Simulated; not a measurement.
**Single-point calculation of ScIr₃ (charge +0.2)**

ScIr₃ (Pm-3m, 4 atoms in the cell, total charge +0.2), computed with DFT PBEsol, scalar-relativistic, plane waves, PAW, no spin polarisation.

The structure derives from a Materials Project entry. Figures and captions count atoms from 1; the log counts them from 0 in places.

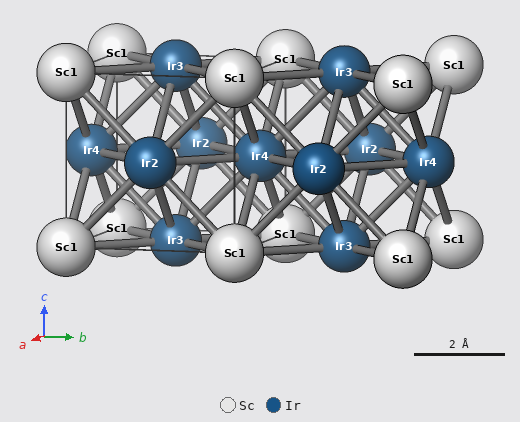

*The input geometry (ball-and-stick view of the cell of the calculation, repeated 1 × 2 × 1, seen slightly off an axis; atoms are numbered from 1 in the order of the input).*

## Input file
```yaml
crystal:
  lattice:
    - [3.9276704, 0.0, 0.0]
    - [0.0, 3.9276704, 0.0]
    - [0.0, 0.0, 3.9276704]
  atoms:
    - { symbol: Sc, position: [0.0, 0.0, 0.0] }
    - { symbol: Ir, position: [0.0, 0.5, 0.5] }
    - { symbol: Ir, position: [0.5, 0.5, 0.0] }
    - { symbol: Ir, position: [0.5, 0.0, 0.5] }
total_charge: 0.2
basis:
  ecutwfc: 420
  fft_grid_basis: typed
kpoints:
  mp_grid: { grid: [8, 8, 8] }
hamiltonian:
  xc: pbesol
  pseudopotentials: { kind: paw }
scf:
  occupations: { method: gaussian, width: 0.05 }
output:
  forces: true
  stress: true
  eigenvalues: true
  bader: true
  write_density: true
  volumetric_format: npy
```

Hardware: 1 thread of Arm Neoverse N1, 98 GiB of memory available, shared host.

Run as:
```bash
dft run input.yaml --threads 1 --pin off --max-ram 2560MiB --backend cpu --events-out ev --progress --plain --runs-dir out
```

## Log
```
Engine: dft, aarch64-unknown-linux-gnu
Pseudopotentials: kind: paw
Pseudopotential: Sc, paw, valence charge 11, recommended cutoff 420 eV (normal), Sc.paw
Pseudopotential: Ir, paw, valence charge 17, recommended cutoff 420 eV (normal), Ir.paw
Functional definition: PBEsol
  exchange = pbesol_x
  correlation = pbesol_c
Crystal: 4 atoms, lattice volume = 60.591 Å³
Basis set: ecut = 420 eV, 1213 PW (Γ), exchange–correlation on 54×54×54 points (8 copies of the dense FFT grid, shifted against one another)
Bands: 38, of which v1, the nominal top of the filled ones, is band 31 counted from 1 (30 counted from 0)
Symmetry: 48 space group operations
Space group: Pm-3m (ITA 221), of the structure as read, at distance tolerance 3.9e-5 Å
k-points: 35 of 512
Non-local potential: Sc, projectors of the file, l = 0: 3, l = 1: 2, l = 2: 3, l = 3: 1
Non-local potential: Ir, projectors of the file, l = 0: 3, l = 1: 2, l = 2: 2, l = 3: 1
PAW form: soft (Blöchl's): semilocal exchange-correlation on the pseudo side does not see the compensation charge
PAW frozen core: Sc, regenerated for the run's functional, and the local potential with it (the file was generated under x = pbe(κ = 0.804, μ = 0.2195149727645171), c = pbe(β = 0.06672455060314922))
PAW frozen core: Ir, regenerated for the run's functional, and the local potential with it (the file was generated under x = pbe(κ = 0.804, μ = 0.2195149727645171), c = pbe(β = 0.06672455060314922))
PAW one-centre angular grid: Sc, 590 points (default); XC on 64 Gauss nodes
PAW one-centre angular grid: Ir, 590 points (default); XC on 64 Gauss nodes
Initial density: superposition of atomic densities (neutral atoms scaled as one to the charged cell's electrons: chi_scale 0, normalization atom), corrected by the library's trained network
Initial wavefunctions: pseudopotential atomic-orbital guess
Functional: x = pbesol(κ = 0.804, μ = 0.12345679012345678), c = pbesol(β = 0.046)
SCF iter   1: F=—  HF=-37515.052610 eV  |F-HF|=—  |Δ(HF+E_count)|=         —  Δρ=1.40e-2  dr2=1.55e-1  ethr=1.77e-3  ⟨swp⟩=4.1  Hψ=4071  notcnv=0
preconditioner: auto → Kerker (q_TF=auto, 2.737 Å⁻¹)  [metal: Δε(μ)=0.032 eV  Ē_g=9.815 eV  σ=0.050 eV  W_gap=0.32  n_scr=18 (ndim 8)  ℏωp=28.5 eV  f_vac=0.000  D(μ)=3.79/eV (n_scr^D=32)]
SCF iter   2: F=—  HF=-37515.028778 eV  |F-HF|=—  |Δ(HF+E_count)|=   2.38e-2  Δρ=5.74e-3  dr2=2.91e-2  ethr=2.50e-4  ⟨swp⟩=2.0  Hψ=1792  notcnv=0  defer=54
SCF iter   3: F=—  HF=-37515.024856 eV  |F-HF|=—  |Δ(HF+E_count)|=   3.92e-3  Δρ=1.26e-3  dr2=4.21e-4  ethr=4.71e-5  ⟨swp⟩=2.0  Hψ=1911  notcnv=0  defer=54
SCF iter   4: F=—  HF=-37515.024858 eV  |F-HF|=—  |Δ(HF+E_count)|=   1.19e-6  Δρ=3.99e-4  dr2=1.81e-4  ethr=6.80e-7  ⟨swp⟩=2.1  Hψ=2108  notcnv=0  defer=54
SCF iter   5: F=—  HF=-37515.024827 eV  |F-HF|=—  |Δ(HF+E_count)|=   3.04e-5  Δρ=1.15e-4  dr2=1.71e-5  ethr=2.93e-7  ⟨swp⟩=1.3  Hψ=1304  notcnv=0  defer=54
SCF iter   6: F=—  HF=-37515.024779 eV  |F-HF|=—  |Δ(HF+E_count)|=   4.78e-5  Δρ=2.96e-5  dr2=4.87e-7  ethr=2.77e-8  ⟨swp⟩=2.0  Hψ=1751  notcnv=0  defer=54
SCF iter   7: F=-37515.024779 eV  HF=-37515.024779 eV  |F-HF|=1.22e-8  |Δ(HF+E_count)|=   7.19e-8  Δρ=4.96e-6  dr2=1.65e-8  ethr=1.62e-10  ⟨swp⟩=7.6  Hψ=4439  notcnv=0
SCF 1 converged in 7 iterations: F = -37515.024779 eV  dr2 = 1.65e-8
  greatest PAW one-centre occupation: 1.000 electrons in one spin orbital (limit 2), on the Ir atom at site 3 (counted from 0), in its partial waves of l = 0
SCF converged after 7 iterations
Free energy (F): -37515.024779 eV
Harris-Foulkes:  -37515.024779 eV  (|F-HF|=1.22e-8)
Internal energy: -37515.016956 eV  (E = F + TS)
E sigma→0 (E₀):  -37515.020868 eV
Entropy (-TS):   -0.007823 eV (-1.956 meV/atom)
Fermi energy:    20.997777 eV
--- Per-component energies (eV) ---
  E_band       = -476.263243
  E_kinetic    = 2127.425298
  E_local      = -4263.942899  (includes V_loc(G=0)·N_el)
  E_nonlocal   = 310.725256
  E_hartree    = 1597.066328
  E_xc         = -901.449605
  E_vxc        = -1025.895733  (∫ρ·V_xc dr)
  E_paw        = -28197.422929  (= ΣΔE_a)
  E_vpaw       = -818.713496  (= ΣTr[D̂ρ^β])
  E_aug_tail   = 0.000192  (compensation charges beyond the density's cutoff)
  E_ewald      = -8188.343476
  E_core_change = 0.924879  (= ΣΔE_core)
  E_smearing   = -0.007823  (= −TS)
  E_closure    = 0.000000  (closes the sum)
  E_deformation_potential = 5.962498  (in the stress; not in F)
  Σ components = -37515.024779   (vs F -37515.024779, Δ=0.00e0)
--- Forces (eV/Å), atoms counted from 1 ---
  atom   1  Sc    -0.00000000     0.00000000     0.00000000
  atom   2  Ir     0.00000000    -0.00000000    -0.00000000
  atom   3  Ir     0.00000000     0.00000000     0.00000000
  atom   4  Ir     0.00000000    -0.00000000    -0.00000000
  max |Σ_I F_I| component: 7.31e-29 eV/Å
--- Stress (GPa, compression-positive) ---
       -4.161506       0.000000      -0.000000
       -0.000000      -4.161506       0.000000
       -0.000000       0.000000      -4.161506
  P = ⅓ Tr σ = -4.1615 GPa (-41.615 kbar)
--- Band table (eV; the first three rows and the last of 35) ---
  k-point 0: bands = ["-70.8650", "-70.8171", "-70.8171", "-27.9306", "-27.9306", "-27.9306", "-27.6026", "-27.6026", "-27.6026", "-27.5009", "-27.5009", "-27.5009", "-26.9293", "-5.7221", "-5.7221", "-5.7221", "12.0612", "14.9617", "15.3588", "15.3588", "15.6634", "15.6634", "15.6634", "19.2049", "19.2049", "19.2049", "21.1945", "21.1945", "22.5134", "23.0283", "23.0283", "23.0283", "23.9987", "23.9987", "23.9987", "25.4747", "25.4747", "26.5143"]
  k-point 1: bands = ["-70.8634", "-70.8187", "-70.8171", "-27.9221", "-27.9221", "-27.9183", "-27.6053", "-27.6053", "-27.6033", "-27.5237", "-27.5069", "-27.5069", "-26.9197", "-5.7335", "-5.7242", "-5.7242", "12.2741", "15.1013", "15.4460", "15.5421", "15.7394", "15.8034", "15.8034", "19.0670", "19.2682", "19.2682", "20.9888", "21.2157", "21.9824", "21.9824", "22.2893", "23.0019", "23.0289", "24.5331", "24.5331", "25.3607", "25.4767", "26.5005"]
  k-point 2: bands = ["-70.8589", "-70.8232", "-70.8171", "-27.8998", "-27.8998", "-27.8823", "-27.6142", "-27.6142", "-27.6052", "-27.5835", "-27.5209", "-27.5209", "-26.8984", "-5.7610", "-5.7294", "-5.7294", "12.8787", "15.4652", "15.6636", "15.9494", "16.0592", "16.2167", "16.2167", "18.7115", "19.3710", "19.3710", "20.4297", "20.6697", "20.6697", "21.2066", "21.2196", "21.6991", "23.0306", "24.2886", "24.2886", "25.0865", "25.1378", "26.4706"]
  k-point 34: bands = ["-70.8330", "-70.8330", "-70.8330", "-28.1224", "-27.8216", "-27.8216", "-27.8216", "-27.5887", "-27.5887", "-27.4577", "-27.4577", "-27.4577", "-26.9234", "-5.7500", "-5.7500", "-5.7500", "14.7997", "14.7997", "14.7997", "15.6889", "18.0767", "18.0767", "18.0767", "19.0550", "19.0550", "19.0550", "19.9188", "19.9188", "20.9626", "21.9087", "21.9087", "21.9087", "22.5205", "22.5205", "22.5205", "24.9152", "24.9152", "24.9152"]
--- Bader charges: 4 sites ---
  site symbol  charge [e]  shift [e]
     0     Sc      1.5727     0.0001
     1     Ir     -0.4576     0.0000
     2     Ir     -0.4576     0.0000
     3     Ir     -0.4576     0.0000
  estimated error of the sums over rays = 2.9e-4 e
```

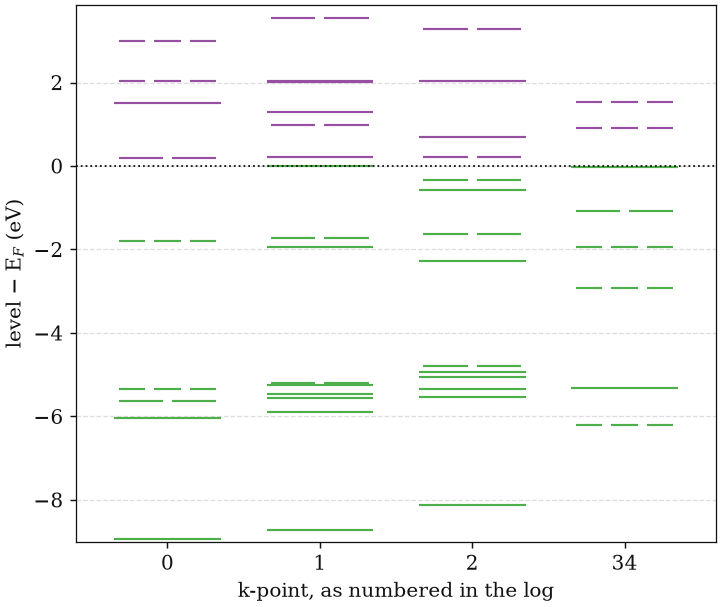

*Kohn–Sham levels near the Fermi level (dotted) at the few k-points that the log prints; levels within 0.02 eV of each other stand side by side.*

The system is metallic on the full mesh.

## Key numbers

| quantity | value |
| --- | --- |
| outcome | converged |
| space group (tolerance 0.01 Å) | Pm-3m (221) |
| electrons treated | 61.800 |
| free energy | −37515.0248 eV |
| Fermi energy | 20.998 eV |
| gap on the k-point mesh | none (metallic) |
| pressure | −4.16 GPa |
| largest force (length of the vector) | under 0.001 eV/Å |
| wall time | 36 s |
| peak memory | 0.36 GiB |

Spin–orbit coupling is left out, which matters for Ir.
